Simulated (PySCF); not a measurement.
# Pt³⁴⁺, Pt³⁵⁺: ionisation energy in even-tempered 18s12p9d4f3g, part 2 of 2

Each state of platinum is computed at each level; their differences give the ionisation energy. How far do the methods differ?

PySCF 2.14.0; even-tempered 18s12p9d4f3g, the non-relativistic Hamiltonian (point nucleus). The scripts are equivalent inputs of a driver's runs.

### Step 3. Pt³⁵⁺

Level: UHF.

input.py

```python
from pyscf import gto, scf, dft, mp, cc
mol = gto.M(atom="Pt 0 0 0", charge=35, spin=3, symmetry="D2h",
            basis=gto.etbs([(0, 18, 3.2, 2.5), (1, 12, 4.1, 2.5), (2, 9, 4.1, 2.5), (3, 4, 21, 2.7), (4, 3, 31, 2.7)]))
mf = scf.UHF(mol)
mf.irrep_nelec = {'Ag': (8, 7), 'B1g': (2, 2), 'B2g': (2, 1), 'B3g': (2, 1), 'B1u': (3, 3), 'B2u': (3, 3), 'B3u': (3, 3)}
mf.kernel()
```

Log:

```text
damping factor = 0
level_shift factor = 0
DIIS = <class 'pyscf.scf.diis.CDIIS'>
diis_start_cycle = 1
diis_space = 10
diis_damp = 0
SCF conv_tol = 1e-09
SCF conv_tol_grad = None
number electrons alpha = 23  beta = 20
cycle= 1 E= -16643.8354236886  delta_E= -0.0101  |g|= 0.0561  |ddm|= 0.0351
cycle= 2 E= -16643.8355577357  delta_E= -0.000134  |g|= 0.00703  |ddm|= 0.00398
cycle= 3 E= -16643.8355599124  delta_E= -2.18e-06  |g|= 0.000154  |ddm|= 0.000572
cycle= 4 E= -16643.8355599127  delta_E= -3.09e-10  |g|= 2.43e-05  |ddm|= 9.53e-06
converged SCF energy = -16643.8355599127  <S^2> = 3.7507435  2S+1 = 4.0003717
```

CPU time 16 s on a shared host, the integrals not counted.

The occupied shells:

```tsv
shell	electrons	mean orbital energy (eV)	spread (eV)	rms radius (bohr)
1s α	1	-73158.6	0	0.0224
1s β	1	-73158.3	0	0.0224
2s α	1	-13520.4	0	0.0885
2s β	1	-13513.2	0	0.0885
2p α	3	-13029.4	0	0.0761
2p β	3	-13022.3	0	0.0761
3s α	1	-4281.6	0	0.218
3s β	1	-4277.8	0	0.218
3p α	3	-4053.5	0	0.209
3p β	3	-4049.8	0	0.209
3d α	5	-3637.1	1.802	0.184
3d β	5	-3630.1	5.952	0.184
4s α	1	-1873.7	0	0.441
4s β	1	-1856.2	0	0.441
4p α	3	-1770.0	0	0.441
4p β	3	-1748.7	0	0.441
4d α	5	-1583.1	3.573	0.434
4d β	2	-1573.9	0	0.434
```

⟨S²⟩ = 3.751, ⟨L²⟩ = 12.01.

Spin-orbit constants on these orbitals (cm⁻¹; bare nucleus, screened nucleus, mean field): 4d 78100, 68090, 66480. To first order in LS coupling the lowest level has J = 9/2 and lies 12.4 eV below the centre of the term.

A non-relativistic calculation at this Z misses sizeable relativistic shifts. Spin-orbit coupling is strong in this species (close to jj coupling), so the high-spin LS determinant is a model state, not a physical level.

Level: LDA.

Changes to input.py:

```diff
@@ -3,3 +3,3 @@
             basis=gto.etbs([(0, 18, 3.2, 2.5), (1, 12, 4.1, 2.5), (2, 9, 4.1, 2.5), (3, 4, 21, 2.7), (4, 3, 31, 2.7)]))
-mf = scf.UHF(mol)
+mf = dft.UKS(mol, xc="LDA,VWN")
 mf.irrep_nelec = {'Ag': (8, 7), 'B1g': (2, 2), 'B2g': (2, 1), 'B3g': (2, 1), 'B1u': (3, 3), 'B2u': (3, 3), 'B3u': (3, 3)}
```

Log:

```text
damping factor = 0
level_shift factor = 0
DIIS = <class 'pyscf.scf.diis.CDIIS'>
diis_start_cycle = 1
diis_space = 10
diis_damp = 0
SCF conv_tol = 1e-09
SCF conv_tol_grad = None
number electrons alpha = 23  beta = 20
XC functionals = LDA,VWN
    P. A. M. Dirac.,  Math. Proc. Cambridge Philos. Soc. 26, 376 (1930)
    F. Bloch.,  Z. Phys. 57, 545 (1929)
    S. H. Vosko, L. Wilk, and M. Nusair.,  Can. J. Phys. 58, 1200 (1980)
cycle= 1 E= -16636.5652475163  delta_E= -0.0339  |g|= 0.0658  |ddm|= 0.143
cycle= 2 E= -16636.5652630193  delta_E= -1.55e-05  |g|= 0.00564  |ddm|= 0.00455
cycle= 3 E= -16636.5652631434  delta_E= -1.24e-07  |g|= 0.000279  |ddm|= 0.000324
cycle= 4 E= -16636.565263144  delta_E= -5.53e-10  |g|= 3.52e-05  |ddm|= 1.92e-05
cycle= 5 E= -16636.565263144  delta_E=    0  |g|= 1.56e-06  |ddm|= 3.91e-06
converged SCF energy = -16636.565263144  <S^2> = 3.7500427  2S+1 = 4.0000213
```

It used 2.8 s of CPU time after the integrals (shared host).

Level: PBE.

input.py

```python
from pyscf import gto, scf, dft, mp, cc
mol = gto.M(atom="Pt 0 0 0", charge=35, spin=3, symmetry="D2h",
            basis=gto.etbs([(0, 18, 3.2, 2.5), (1, 12, 4.1, 2.5), (2, 9, 4.1, 2.5), (3, 4, 21, 2.7), (4, 3, 31, 2.7)]))
mf = dft.UKS(mol, xc="PBE")
mf.irrep_nelec = {'Ag': (8, 7), 'B1g': (2, 2), 'B2g': (2, 1), 'B3g': (2, 1), 'B1u': (3, 3), 'B2u': (3, 3), 'B3u': (3, 3)}
mf.kernel()
```

Log:

```text
damping factor = 0
level_shift factor = 0
DIIS = <class 'pyscf.scf.diis.CDIIS'>
diis_start_cycle = 1
diis_space = 10
diis_damp = 0
SCF conv_tol = 1e-09
SCF conv_tol_grad = None
number electrons alpha = 23  beta = 20
XC functionals = PBE
    J. P. Perdew, K. Burke, and M. Ernzerhof.,  Phys. Rev. Lett. 77, 3865 (1996)
    J. P. Perdew, K. Burke, and M. Ernzerhof.,  Phys. Rev. Lett. 78, 1396 (1997)
    J. P. Perdew, K. Burke, and M. Ernzerhof.,  Phys. Rev. Lett. 77, 3865 (1996)
    J. P. Perdew, K. Burke, and M. Ernzerhof.,  Phys. Rev. Lett. 78, 1396 (1997)
cycle= 1 E= -16645.3766324666  delta_E= -0.0193  |g|= 0.0272  |ddm|= 0.0988
cycle= 2 E= -16645.3766452685  delta_E= -1.28e-05  |g|= 0.00462  |ddm|= 0.00543
cycle= 3 E= -16645.3766456248  delta_E= -3.56e-07  |g|= 0.000893  |ddm|= 0.000652
cycle= 4 E= -16645.3766456314  delta_E= -6.53e-09  |g|= 1.15e-05  |ddm|= 5.48e-05
cycle= 5 E= -16645.3766456314  delta_E= -3.64e-12  |g|= 1.8e-07  |ddm|= 1.56e-06
converged SCF energy = -16645.3766456314  <S^2> = 3.7500884  2S+1 = 4.0000442
```

It used 4 s of CPU time after the integrals (shared host).

Level: PBE0.

input.py

```python
from pyscf import gto, scf, dft, mp, cc
mol = gto.M(atom="Pt 0 0 0", charge=35, spin=3, symmetry="D2h",
            basis=gto.etbs([(0, 18, 3.2, 2.5), (1, 12, 4.1, 2.5), (2, 9, 4.1, 2.5), (3, 4, 21, 2.7), (4, 3, 31, 2.7)]))
mf = dft.UKS(mol, xc="PBE0")
mf.irrep_nelec = {'Ag': (8, 7), 'B1g': (2, 2), 'B2g': (2, 1), 'B3g': (2, 1), 'B1u': (3, 3), 'B2u': (3, 3), 'B3u': (3, 3)}
mf.kernel()
```

Log:

```text
damping factor = 0
level_shift factor = 0
DIIS = <class 'pyscf.scf.diis.CDIIS'>
diis_start_cycle = 1
diis_space = 10
diis_damp = 0
SCF conv_tol = 1e-09
SCF conv_tol_grad = None
number electrons alpha = 23  beta = 20
XC functionals = PBE0
    C. Adamo and V. Barone.,  J. Chem. Phys. 110, 6158 (1999)
    M. Ernzerhof and G. E. Scuseria.,  J. Chem. Phys. 110, 5029 (1999)
cycle= 1 E= -16645.6412950381  delta_E= -0.0121  |g|= 0.0244  |ddm|= 0.0708
cycle= 2 E= -16645.6413060427  delta_E= -1.1e-05  |g|= 0.00313  |ddm|= 0.0048
cycle= 3 E= -16645.6413061887  delta_E= -1.46e-07  |g|= 0.000695  |ddm|= 0.000364
cycle= 4 E= -16645.641306193  delta_E= -4.33e-09  |g|= 1.61e-05  |ddm|= 4.66e-05
cycle= 5 E= -16645.641306193  delta_E= -3.64e-12  |g|= 4.08e-07  |ddm|= 2.31e-06
converged SCF energy = -16645.641306193  <S^2> = 3.7501897  2S+1 = 4.0000949
```

CPU time 7 s on a shared host, the integrals not counted.

Level: r2SCAN.

input.py

```python
from pyscf import gto, scf, dft, mp, cc
mol = gto.M(atom="Pt 0 0 0", charge=35, spin=3, symmetry="D2h",
            basis=gto.etbs([(0, 18, 3.2, 2.5), (1, 12, 4.1, 2.5), (2, 9, 4.1, 2.5), (3, 4, 21, 2.7), (4, 3, 31, 2.7)]))
mf = dft.UKS(mol, xc="R2SCAN")
mf.irrep_nelec = {'Ag': (8, 7), 'B1g': (2, 2), 'B2g': (2, 1), 'B3g': (2, 1), 'B1u': (3, 3), 'B2u': (3, 3), 'B3u': (3, 3)}
mf.kernel()
```

Log:

```text
damping factor = 0
level_shift factor = 0
DIIS = <class 'pyscf.scf.diis.CDIIS'>
diis_start_cycle = 1
diis_space = 10
diis_damp = 0
SCF conv_tol = 1e-09
SCF conv_tol_grad = None
number electrons alpha = 23  beta = 20
XC functionals = R2SCAN
    J. W. Furness, A. D. Kaplan, J. Ning, J. P. Perdew, and J. Sun.,  J. Phys. Chem. Lett. 11, 8208-8215 (2020)
    J. W. Furness, A. D. Kaplan, J. Ning, J. P. Perdew, and J. Sun.,  J. Phys. Chem. Lett. 11, 9248-9248 (2020)
    J. W. Furness, A. D. Kaplan, J. Ning, J. P. Perdew, and J. Sun.,  J. Phys. Chem. Lett. 11, 8208-8215 (2020)
    J. W. Furness, A. D. Kaplan, J. Ning, J. P. Perdew, and J. Sun.,  J. Phys. Chem. Lett. 11, 9248-9248 (2020)
cycle= 1 E= -16645.9978778059  delta_E= -0.0116  |g|= 0.0222  |ddm|= 0.0644
cycle= 2 E= -16645.9978828518  delta_E= -5.05e-06  |g|= 0.0013  |ddm|= 0.00225
cycle= 3 E= -16645.9978828641  delta_E= -1.23e-08  |g|= 0.000142  |ddm|= 6.78e-05
cycle= 4 E= -16645.9978828642  delta_E= -9.46e-11  |g|= 1.23e-05  |ddm|= 6e-06
converged SCF energy = -16645.9978828642  <S^2> = 3.7502331  2S+1 = 4.0001165
```

It used 8.1 s of CPU time after the integrals (shared host).

Level: M06-2X.

input.py

```python
from pyscf import gto, scf, dft, mp, cc
mol = gto.M(atom="Pt 0 0 0", charge=35, spin=3, symmetry="D2h",
            basis=gto.etbs([(0, 18, 3.2, 2.5), (1, 12, 4.1, 2.5), (2, 9, 4.1, 2.5), (3, 4, 21, 2.7), (4, 3, 31, 2.7)]))
mf = dft.UKS(mol, xc="M062X")
mf.irrep_nelec = {'Ag': (8, 7), 'B1g': (2, 2), 'B2g': (2, 1), 'B3g': (2, 1), 'B1u': (3, 3), 'B2u': (3, 3), 'B3u': (3, 3)}
mf.kernel()
```

Log:

```text
damping factor = 0
level_shift factor = 0
DIIS = <class 'pyscf.scf.diis.CDIIS'>
diis_start_cycle = 1
diis_space = 10
diis_damp = 0
SCF conv_tol = 1e-09
SCF conv_tol_grad = None
number electrons alpha = 23  beta = 20
XC functionals = M062X
    Y. Zhao and D. G. Truhlar.,  Theor. Chem. Acc. 120, 215 (2008)
    Y. Zhao and D. G. Truhlar.,  Theor. Chem. Acc. 120, 215 (2008)
cycle= 1 E= -16647.2152283071  delta_E= -0.0406  |g|= 0.118  |ddm|= 0.126
cycle= 2 E= -16647.2152986597  delta_E= -7.04e-05  |g|= 0.0164  |ddm|= 0.0116
cycle= 3 E= -16647.2153008692  delta_E= -2.21e-06  |g|= 0.00222  |ddm|= 0.00101
cycle= 4 E= -16647.2153009081  delta_E= -3.9e-08  |g|= 2.88e-05  |ddm|= 0.000146
cycle= 5 E= -16647.2153009082  delta_E= -4e-11  |g|= 1.69e-06  |ddm|= 3.05e-06
converged SCF energy = -16647.2153009082  <S^2> = 3.750198  2S+1 = 4.000099
```

CPU time 13 s on a shared host, the integrals not counted.

Level: B3LYP.

input.py

```python
from pyscf import gto, scf, dft, mp, cc
mol = gto.M(atom="Pt 0 0 0", charge=35, spin=3, symmetry="D2h",
            basis=gto.etbs([(0, 18, 3.2, 2.5), (1, 12, 4.1, 2.5), (2, 9, 4.1, 2.5), (3, 4, 21, 2.7), (4, 3, 31, 2.7)]))
mf = dft.UKS(mol, xc="B3LYP")
mf.irrep_nelec = {'Ag': (8, 7), 'B1g': (2, 2), 'B2g': (2, 1), 'B3g': (2, 1), 'B1u': (3, 3), 'B2u': (3, 3), 'B3u': (3, 3)}
mf.kernel()
```

Log:

```text
damping factor = 0
level_shift factor = 0
DIIS = <class 'pyscf.scf.diis.CDIIS'>
diis_start_cycle = 1
diis_space = 10
diis_damp = 0
SCF conv_tol = 1e-09
SCF conv_tol_grad = None
number electrons alpha = 23  beta = 20
XC functionals = B3LYP
    P. J. Stephens, F. J. Devlin, C. F. Chabalowski, and M. J. Frisch.,  J. Phys. Chem. 98, 11623 (1994)
cycle= 1 E= -16646.098868216  delta_E= -0.0156  |g|= 0.0254  |ddm|= 0.0887
cycle= 2 E= -16646.0988799867  delta_E= -1.18e-05  |g|= 0.00481  |ddm|= 0.00527
cycle= 3 E= -16646.0988802766  delta_E= -2.9e-07  |g|= 0.000684  |ddm|= 0.000483
cycle= 4 E= -16646.0988802801  delta_E= -3.52e-09  |g|= 1.94e-05  |ddm|= 3.74e-05
cycle= 5 E= -16646.0988802801  delta_E=    0  |g|= 4.3e-07  |ddm|= 2.8e-06
converged SCF energy = -16646.0988802801  <S^2> = 3.7501589  2S+1 = 4.0000795
```

It used 7 s of CPU time after the integrals (shared host).

Level: MP2 (outer shells).

input.py

```python
from pyscf import gto, scf, dft, mp, cc
mol = gto.M(atom="Pt 0 0 0", charge=35, spin=3, symmetry="D2h",
            basis=gto.etbs([(0, 18, 3.2, 2.5), (1, 12, 4.1, 2.5), (2, 9, 4.1, 2.5), (3, 4, 21, 2.7), (4, 3, 31, 2.7)]))
mf = scf.UHF(mol)
mf.irrep_nelec = {'Ag': (8, 7), 'B1g': (2, 2), 'B2g': (2, 1), 'B3g': (2, 1), 'B1u': (3, 3), 'B2u': (3, 3), 'B3u': (3, 3)}
mf.kernel()
mp.UMP2(mf, frozen=14).kernel()
```

The driver printed no log here.

It used 4.3 s of CPU time after the integrals (shared host).

With 15 electrons correlated, the MP2 correlation energy is -0.34921 hartree (-0.10980 same spin, -0.23941 opposite spin); the SCS form gives -0.32389. Largest pairs of shells: 4p-4d -0.1508, 4d-4d -0.1135, 4p-4p -0.0401, 4s-4d -0.0225, 4s-4p -0.0196.

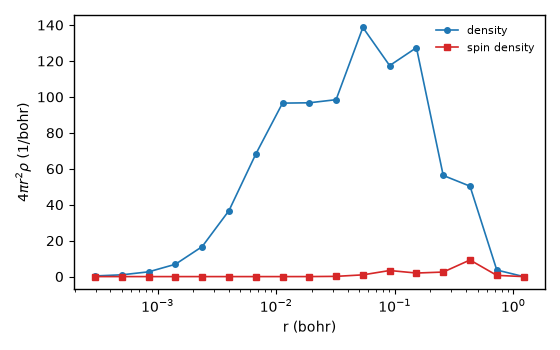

Radial density 4πr²ρ of Pt³⁵⁺ at UHF, at 17 stored radii joined by straight lines.

### Step 4. Orbital energies side by side

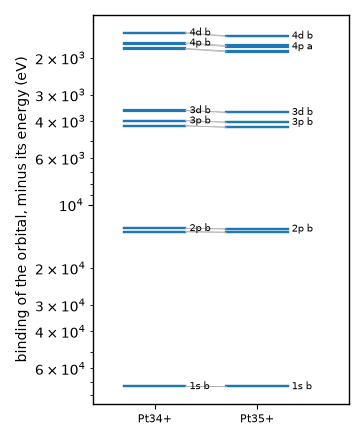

Hartree-Fock orbital energies of the states on a logarithmic scale (a, b: spin up and down; * marks an excited configuration).

### Step 5. Differences of total energies

Ionisation energy: Pt³⁴⁺ [Kr] 4d8 (3F) → Pt³⁵⁺ [Kr] 4d7 (4F).

```tsv
method	value (eV)	less the reference (eV)	CPU time, both states (s)
UHF	1517.1	+8.1	33
LDA	1519.1	+10.1	5.1
PBE	1519.0	+10.0	8
PBE0	1519.1	+10.1	14
r2SCAN	1519.3	+10.3	16
M06-2X	1519.8	+10.8	26
B3LYP	1518.9	+9.9	14
MP2 (outer shells)	1517.5	+8.5	42
SCS-MP2 (outer shells)	1517.5	+8.5	42
```

Reference: 1509 ± 5 eV (theoretical estimate listed by NIST; NIST Atomic Spectra Database, ionization energies). Spin-orbit coupling is strong in these open shells (close to jj coupling). The scalar numbers leave it out, so it can dominate the gap to the real levels. The calculation is non-relativistic, so it cannot be held against the reference.

Times are CPU seconds on a shared host without the integrals; correlated rows include their Hartree-Fock run, whose time holds the symmetry-adapted start and any spin-orbit constants, while functionals begin from orbitals already made.

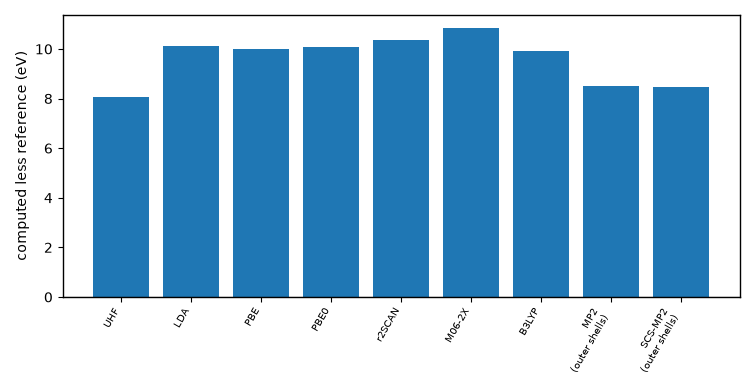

Computed less reference values by method, where the reference is not like for like or is itself uncertain.

### Step 6. Results

The summary covers parts 1 to 2.

| quantity | value |
| --- | --- |
| ionisation energy, Pt³⁴⁺ | UHF 1517.1, MP2 (outer shells) 1517.5 eV; reference 1509 ± 5 |

What this shows: The methods span 2.748 eV, from UHF (1517.1) to M06-2X (1519.8). The reference is uncertain or not like for like (spin-orbit coupling or other relativistic terms), so no ranking of close methods is drawn. The basis is finite, and no extrapolation was made.
